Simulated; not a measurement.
## SnO2 (Pnnm): converging the G0W0 gap

Wanted: a G0W0 gap for SnO2 (Pnnm) that is converged in bands and cutoff, or an estimate of the limit.

Program: an electronic-structure code. Level of theory: G0W0 on PBE, plane waves, PAW. Results are calculated unless marked as measured.

## Step 1: The starting structure

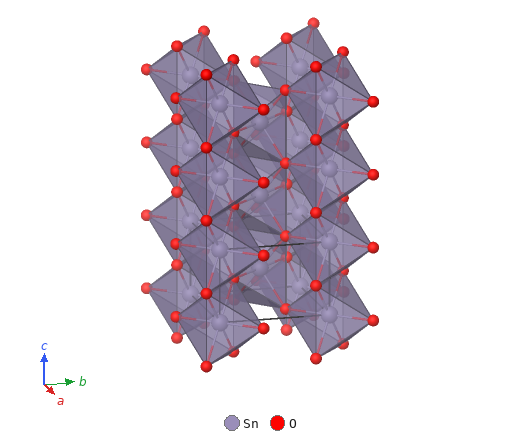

Start, viewed slightly off an axis; tin purple, oxygen red. 1×1×3 cells are drawn. Some periodic images of atoms are drawn too.

Structure file:

```cif
data_structure
_symmetry_space_group_name_H-M 'P 1'
_symmetry_Int_Tables_number 1
_cell_length_a 4.7880
_cell_length_b 4.8666
_cell_length_c 3.2409
_cell_angle_alpha 90.000
_cell_angle_beta 90.000
_cell_angle_gamma 90.000
_cell_volume 75.52
loop_
_atom_site_label
_atom_site_type_symbol
_atom_site_fract_x
_atom_site_fract_y
_atom_site_fract_z
_atom_site_occupancy
Sn1 Sn 0.50000 0.50000 0.50000 1
Sn2 Sn 0.00000 0.00000 0.00000 1
O3 O 0.29185 0.32104 0.00000 1
O4 O 0.79185 0.17896 0.50000 1
O5 O 0.20814 0.82104 0.50000 1
O6 O 0.70815 0.67896 0.00000 1
```

The cell and positions are those that the Materials Project relaxed with its own functionals (PBE, PBE+U or r2SCAN), kept fixed. This is not the form that SnO2 usually takes at ambient conditions. The default PAW set here is soft_2. Its files were made with PBE.

## Step 2: 171 empty bands, screening to 100 eV

Now the one-shot GW correction: screening in the RPA, then the self-energy of the levels asked for.

input.yaml reads:

```yaml
crystal:
  lattice:
    - [4.788004, 0.0, 0.0]
    - [0.0, 4.866582, 0.0]
    - [0.0, 0.0, 3.240898]
  atoms:
    - { symbol: Sn, position: [0.5, 0.5, 0.5] }
    - { symbol: Sn, position: [0.0, 0.0, 0.0] }
    - { symbol: O, position: [0.291855, 0.321042, 0.0] }
    - { symbol: O, position: [0.791855, 0.178958, 0.5] }
    - { symbol: O, position: [0.208145, 0.821042, 0.5] }
    - { symbol: O, position: [0.708145, 0.678958, 0.0] }
kpoints:
  mp_grid: { grid: [4, 4, 4] }
hamiltonian:
  xc: pbe
scf:
  occupations: { method: fixed }
gw:
  n_empty_bands: 171
  ecut_chi: 100.0
  qp_bands: [v2, c2]
  qp_kpoints: band_edges
  screening: { model: contour_deformation }
```

On the command line:

```bash
$ dft run input.yaml --threads 3 --pin off --max-ram 64512MiB --backend cuda --events-out ev --progress --plain --runs-dir out --devices 1 --max-vram 24GiB  # rebuilt from the run's record
```

Numbers of over 12 decimals in the logs are rounded to 6 here.

What it wrote:

```text
GPUs: using 1 of 1 available (devices: 1).
Engine: dft, x86_64-unknown-linux-gnu
Pseudopotentials: kind: paw
Pseudopotential: Sn, paw, valence charge 14, recommended cutoff 420 eV (normal), Sn.paw
Pseudopotential: O, paw, valence charge 6, recommended cutoff 420 eV (normal), O.paw
Functional definition: PBE
  parameter kappa = 0.804
  parameter beta = 0.066725
  exchange = pbe_x(kappa = kappa, mu = beta*pi^2/3)
  correlation = pbe_c(beta = beta)
device memory: the entry about to start is reckoned to put 1.0 GiB on a device that reports 60.2 GiB free (of which the cap on the GPU budget leaves the run 24.0 GiB)
GPU FFT provider: cuFFT
GPU libraries: cuBLAS 13.8.2, cuFFT 12.4.0, cuSOLVER 12.3.4
Crystal: 6 atoms, lattice volume = 75.517 Å³
Basis set: ecut = 420 eV, 1479 PW (Γ)
Bands: 32, of which v1, the nominal top of the filled ones, is band 26 counted from 1 (25 counted from 0)
Symmetry: 8 space group operations
Space group: Pnnm (ITA 58), of the structure as read, at distance tolerance 4.2e-5 Å
k-points: 27 of 64
Non-local potential: Sn, projectors of the file, l = 0: 2, l = 1: 2, l = 2: 2, l = 3: 2
Non-local potential: O, projectors of the file, l = 0: 2, l = 1: 2, l = 2: 1
PAW form: soft (Blöchl's): semilocal exchange-correlation on the pseudo side does not see the compensation charge
PAW one-centre angular grid: Sn, 590 points (default); XC on 64 Gauss nodes
PAW one-centre angular grid: O, 110 points (default); XC on 64 Gauss nodes
Initial density: superposition of atomic densities (neutral atoms: chi_scale 0, normalization atom), corrected by the library's trained network
Initial wavefunctions: pseudopotential atomic-orbital guess
GPU buffer pool allocated for 31104 grid points (all kernels)
GPU transforms: local potential and band sums: pruned to the plane-wave sphere, on 36×36×24
Functional: x = pbe(κ = 0.804, μ = 0.219515), c = pbe(β = 0.066725)
SCF iter   1: F=—  HF=-14317.943911 eV  |F-HF|=—  |Δ(HF+E_count)|=         —  Δρ=1.30e-3  dr2=5.39e-4  ethr=1.77e-3  ⟨swp⟩=4.0  Hψ=3374  notcnv=0  defer=108
preconditioner: auto → Resta (q_TF=auto, 2.564 Å⁻¹)  ε∞=3.6  [insulator: Δε(μ)=0.810 eV  Ē_g=19.228 eV  n_scr=18 (ndim 8)  ℏωp=30.8 eV  f_vac=0.031  ε∞_Penn≈3.6]
SCF iter   2: F=—  HF=-14317.945531 eV  |F-HF|=—  |Δ(HF+E_count)|=   1.62e-3  Δρ=6.60e-4  dr2=1.29e-4  ethr=1.04e-6  ⟨swp⟩=2.1  Hψ=1836  notcnv=0  defer=108
SCF iter   3: F=—  HF=-14317.945770 eV  |F-HF|=—  |Δ(HF+E_count)|=   2.39e-4  Δρ=2.89e-4  dr2=3.50e-5  ethr=2.48e-7  ⟨swp⟩=2.7  Hψ=1453  notcnv=0  defer=108
SCF iter   4: F=—  HF=-14317.945825 eV  |F-HF|=—  |Δ(HF+E_count)|=   5.52e-5  Δρ=4.51e-5  dr2=1.65e-6  ethr=6.72e-8  ⟨swp⟩=2.0  Hψ=1153  notcnv=0  defer=68
iter 5 did not close the SCF: its close was put off for the readings that it lacked (scf_convergence_deferred on its scf_iter line)
SCF iter   5: F=-14317.945827 eV  HF=-14317.945827 eV  |F-HF|=7.85e-8  |Δ(HF+E_count)|=   1.37e-6  Δρ=1.11e-5  dr2=6.09e-8  ethr=3.18e-9  ⟨swp⟩=2.0  Hψ=1221  notcnv=0  defer=71
SCF iter   6: F=-14317.945827 eV  HF=-14317.945827 eV  |F-HF|=1.43e-9  |Δ(HF+E_count)|=   9.95e-8  Δρ=2.03e-6  dr2=2.66e-9  ethr=1.17e-10  ⟨swp⟩=7.1  Hψ=3890  notcnv=0
SCF 1 converged in 6 iterations: F = -14317.945827 eV  dr2 = 2.66e-9
  greatest PAW one-centre occupation: 0.996 electrons in one spin orbital (limit 2), on the Sn atom at site 0 (counted from 0), in its partial waves of l = 2
device memory: the entry about to start is reckoned to put 1.1 GiB (of the 1.2 GiB reckoned in all, the device holds 0.1 GiB already) on a device that reports 60.3 GiB free (of which the cap on the GPU budget leaves the run 23.9 GiB)
NSCF: frozen V_eff on 27 k-points, pencils in batches of 32, up to order 128
the band table was solved once the SCF had ended and its energy, with any forces and stress, was formed, with the checks that follow a solve (3379 applications of the Hamiltonian). They found nothing against the state; the energy, forces and stress were not computed again (output.eigenvalues in the input reference)
device memory: the entry about to start is reckoned to put 4.0 GiB on a device that reports 59.7 GiB free (of which the cap on the GPU budget leaves the run 24.0 GiB)
NSCF: frozen V_eff on 27 k-points
G₀W₀ screening: q 1/27
[... further progress lines ...]
SCF converged after 6 iterations
Free energy (F): -14317.945827 eV
Harris-Foulkes:  -14317.945827 eV  (|F-HF|=1.43e-9)
Internal energy: -14317.945827 eV  (E = F + TS)
E sigma→0 (E₀):  -14317.945827 eV
Fermi energy:    8.635400 eV
--- Per-component energies (eV) ---
  E_band       = -154.861540
  E_kinetic    = 1077.571167
  E_local      = -2955.325310  (includes V_loc(G=0)·N_el)
  E_nonlocal   = 133.764398
  E_hartree    = 1519.836263
  E_xc         = -1053.165618
  E_vxc        = -561.544223  (∫ρ·V_xc dr)
  E_paw        = -8928.173552  (= ΣΔE_a)
  E_vpaw       = -889.010565  (= ΣTr[D̂ρ^β])
  E_aug_tail   = 0.009901  (compensation charges beyond the density's cutoff)
  E_ewald      = -4112.463075
  E_smearing   = -0.000000  (= −TS)
  E_closure    = -0.000000  (closes the sum)
  Σ components = -14317.945827   (vs F -14317.945827, Δ=0.00e0)
--- Band table (eV; the first three rows and the last of 27) ---
  k-point 0: bands = [... 22 lower, 7.5120, 8.0203, 8.0267, 8.6354, 9.4405, 14.3882, 14.7342, 14.8904, ... 2 higher]
  k-point 1: bands = [... 22 lower, 6.2264, 7.9153, 7.9868, 8.2553, 11.9786, 15.0521, 16.7399, 16.8529, ... 2 higher]
  k-point 2: bands = [... 22 lower, 7.2096, 7.2096, 7.6004, 7.6004, 14.2857, 14.2857, 18.0738, 18.0738, ... 2 higher]
  k-point 26: bands = [... 22 lower, 7.8099, 7.8099, 7.9792, 7.9792, 13.0751, 13.0751, 17.3423, 17.3423, ... 2 higher]
--- G₀W₀: contour deformation, 7 samples at zero and on the imaginary axis and 2 off it, 64 q-points, 171 empty bands' worth ---
  eigenvalues of the whole cell's RPA ε∞ on this k-mesh (on a slab, of 1 + 4πα/V) = 5.2257, 5.4568, 5.4916; static W/v taken at q = 0 is 0.186797
  bands read: the sum over 197 bands ends inside a degenerate multiplet in 18 slots, whose members it reads at an even weight; the widest, k=2: bands 197 to 198 (counted from 1) at 1/2 each
  gw.qp_kpoints: band_edges: 15 of 27 stored k-points solved, in 1 pass; an edge of the gap read off the rows below is read off those points alone
    valence top: of the k-points left out ik 19 came nearest to being solved in a further pass, in band 26 (counted from 1, as in the quasiparticle table): it holds the edge there only if its correction is more favourable than any solved in that band by at least 0.512 eV; those differ by 0.219 eV
    conduction bottom: of the k-points left out ik 21 came nearest to being solved in a further pass, in band 27 (counted from 1, as in the quasiparticle table): it holds the edge there only if its correction is more favourable than any solved in that band by at least 3.313 eV; those differ by 0.684 eV
  `?` marks the rows in doubt; gw_qp.tsv's column doubts and the gw_qp event give each row's grounds
    ik  band        ε_KS         Σx   Σc(E_QP)       V_xc       Z   E_QP_lin       E_QP  E_QP is
     0    25      8.0267   -26.2371     5.0787   -20.6703  0.7266     7.5297     7.5385  root
     0    26      8.6354   -26.4294     5.0735   -20.8497  0.7320     8.1202     8.1292  root
     0    27      9.4405   -15.1814    -2.7155   -18.5237  0.8003    10.0766    10.0672  root
     0    28     14.3882   -12.4348    -4.5934   -18.0933  0.7707    15.4850    15.4532  root
     1    25      7.9868   -26.4386     5.2104   -20.6979  0.7250     7.4451     7.4564  root
     1    26      8.2553   -26.4254     5.5469   -20.2714  0.7218     7.6314     7.6482  root
     1    27     11.9786   -15.9156    -3.3176   -20.2625  0.7818    13.0418    13.0078  root
     1    28     15.0521   -14.1111    -4.8154   -20.2457  0.7540    16.4340    16.3713  root
     2    25      7.6004   -26.1498     5.6387   -19.8414  0.7134     6.9106     6.9308  root
     2    26      7.6004   -26.1498     5.6387   -19.8414  0.7134     6.9106     6.9308  root
     2    27     14.2857   -14.8326    -4.4636   -20.6067  0.7647    15.6619    15.5963  root
     2    28     14.2857   -14.8326    -4.4636   -20.6067  0.7647    15.6619    15.5963  root
     3    25      8.0496   -26.3317     5.1185   -20.7141  0.7263     7.5409     7.5505  root
     3    26      8.3346   -26.3628     5.3925   -20.3902  0.7246     7.7403     7.7546  root
     3    27     10.7839   -16.0028    -2.7552   -19.5477  0.7883    11.5988    11.5736  root
     3    28     13.9424   -13.3357    -4.3145   -18.7204  0.7724    15.0456    15.0126  root
     4    25      7.9303   -26.3551     5.2456   -20.5595  0.7236     7.3674     7.3804  root
     4    26      8.2222   -26.5432     5.3891   -20.5839  0.7244     7.6381     7.6520  root
     4    27     12.4440   -15.4516    -3.6046   -20.1176  0.7797    13.5488    13.5054  root
     4    28     14.7662   -14.5439    -4.6789   -20.5354  0.7544    16.1356    16.0789  root
     6    25      8.0873   -26.3710     5.2168   -20.6176  0.7251     7.5379     7.5507  root
     6    26      8.0873   -26.3710     5.2168   -20.6176  0.7251     7.5379     7.5507  root
     6    27     12.6606   -15.0584    -3.6499   -19.7413  0.7791    13.7239    13.6936  root
     6    28     12.6606   -15.0584    -3.6499   -19.7413  0.7791    13.7239    13.6936  root
[...]
8    27     14.4909   -14.8703    -4.5091   -20.6880  0.7840    15.9045    15.7995  root ?
     8    28     14.4909   -14.8703    -4.5091   -20.6880  0.7840    15.9045    15.7995  root ?
[...]
22    25      8.0864   -26.4927     5.4572   -20.4498  0.7221     7.4842     7.5007  root
    22    26      8.0864   -26.4927     5.4572   -20.4498  0.7221     7.4842     7.5007  root
    22    27     13.4482   -14.6920    -4.1215   -19.9763  0.7740    14.6562    14.6111  root
    22    28     13.4482   -14.6920    -4.1215   -19.9763  0.7740    14.6562    14.6111  root
    26    25      7.9792   -26.5194     5.6550   -20.2359  0.7189     7.3327     7.3507  root
    26    26      7.9792   -26.5194     5.6550   -20.2359  0.7189     7.3327     7.3507  root
    26    27     13.0751   -13.4591    -4.0798   -18.6009  0.7899    14.1760    14.1371  root
    26    28     13.0751   -13.4591    -4.0798   -18.6009  0.7899    14.1760    14.1371  root
```

Run time: 11 s. Hardware: 1 × NVIDIA H100 80GB HBM3 (shared by 3 runs) with 3 threads of AMD EPYC 7R13 (Zen 3), shared host; peak memory 1.3 GiB; 16 s of CPU time.

Numbers from this step:

```
bands summed                                 : 197
RPA ε∞ on this mesh (eigenvalues)            : 5.226, 5.457, 5.492
plane waves in the screening matrix          : 177
q-points in the mesh                         : 64
G0W0 gap on the mesh                         : 1.938 eV
k of the valence top                         : 0, 0, 0
k of the conduction bottom                   : 0, 0, 0
starting gap on the mesh                     : 0.8051 eV
Z at the valence top                         : 0.7320
Z at the conduction bottom                   : 0.8003
least direct G0W0 gap on the computed points : 1.938 eV
```

The gap on the mesh goes from 0.81 eV to 1.94 eV, a correction of +1.13 eV. Between the two edge states, bare exchange in place of the xc potential would open the gap by 8.92 eV, and correlation takes back 7.79 eV.

(Part 1 of 2 ends here.)

[Paths, hosts, dates, memory and timing lines, banners, echoed tables and standing remarks are left out of the program output.]

[Logs are printed without paths, hosts, clocks, repeated set-up lines and the standing remarks that a program may print on its own settings, such as how far it seeks lower states.]

[Runs of the session that timed out or met a known fault of the program may be left out.]

[Cells called generated may have been cut or substituted from an entry of the Crystallography Open Database or the Materials Project.]

[Hosts, paths, dates, database ids (printed as entryN), source tags and the programs' standing remarks are cut or masked in the printed files.]
